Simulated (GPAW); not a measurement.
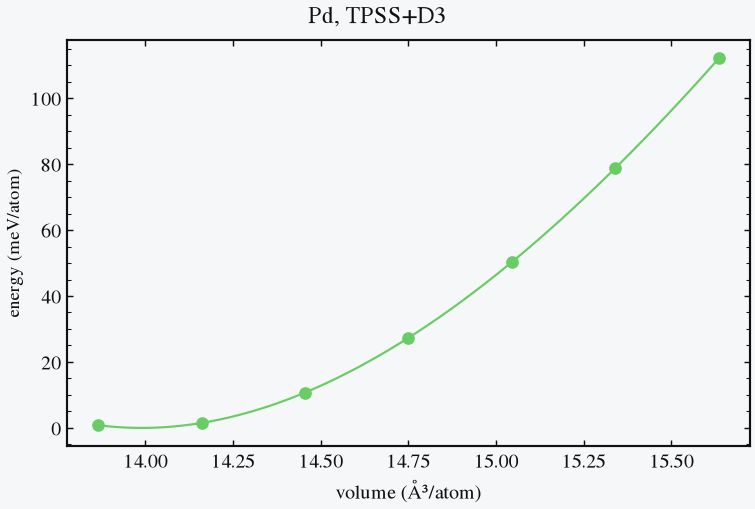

Plotted: energy against volume for Pd, space group Fm-3m (No. 225).

The given structure:
```xyz
1
Lattice="0.0000 1.9465 1.9465 1.9465 0.0000 1.9465 1.9465 1.9465 0.0000" Properties=species:S:1:pos:R:3 pbc="T T T"
Pd    0.0000    0.0000    0.0000
```

How it was computed, with GPAW 26.7.0: PAW DFT in plane waves, on a grid or in atomic orbitals, no spin polarisation; energies at scaled volumes of the given cell, shape and fractions fixed, counted from the fit's minimum, third-order Birch-Murnaghan fit. Level: TPSS with D3.

k mesh 9×9×9; occupations Fermi–Dirac; smearing width 0.05 eV; potentials GPAW PAW data sets (gpaw data 1.2.1); wave cutoff 600 eV; program settings basis pw.

### What equilibrium volume and bulk modulus follow from the curve?

A third-order Birch–Murnaghan fit gives V0 = 13.99 Å³/atom, B0 = 238 GPa and B′ = 5.8.

Caveats: the fit and the printed pressures don't fully agree, or the minimum lies near the end of the range.

Time and hardware: the TPSS+D3 equation of state behind this took 2.4 min on one thread of Arm Neoverse V2. The host was shared with other jobs, which can slow a run.
